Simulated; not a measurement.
# Reflection and absorption of AlN

AlN, hexagonal, space group P6₃mc (No. 186); a = 3.113 Å and c = 4.981 Å. The program computed the response with PBE, for independent particles, on a mesh of 12 × 12 × 7 k-points with the bands interpolated in between, with Gaussian lines of 0.17 eV full width. The curves follow from the dielectric function for the field across the optic axis.

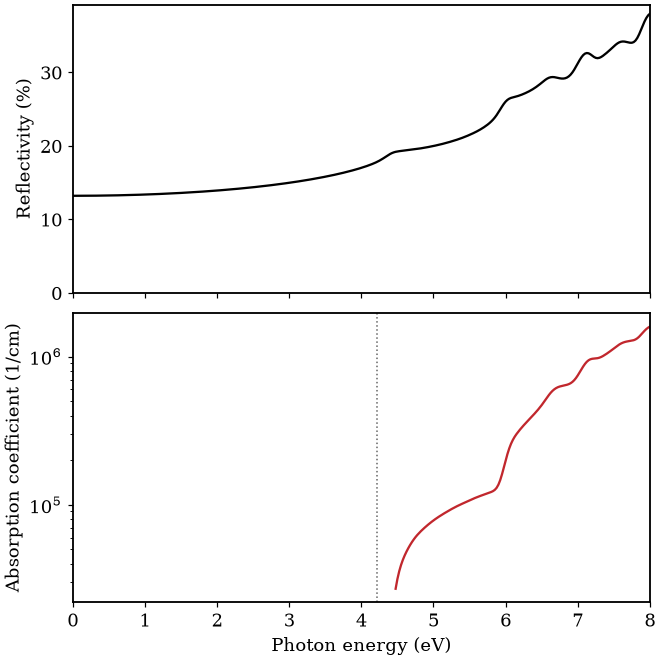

At normal incidence a surface in air reflects 13.9 % of light of 2.0 eV. The dotted line marks the smallest vertical gap, 4.21 eV. The absorption curve is drawn from 4.5 eV on, since nearer the gap the width of the lines shapes it. At 5.5 eV the coefficient is 110000 per cm, so the intensity falls to 1/e within 93.5 nm.

The attraction between electron and hole is left out; it would move strength to lower energies. Local fields are left out too. Since PBE tends to underestimate gaps, a measured spectrum probably starts at higher energy, and what the run absorbs below the true gap is an error of the functional.

Cost of the run (SCF, optical response and bands, PBE, AlN, 4 atoms, k-mesh 8×8×5, cutoff 420 eV, dense mesh 12×12×7): 8.8 s of wall time on 4 threads of Arm Neoverse V2, shared host.
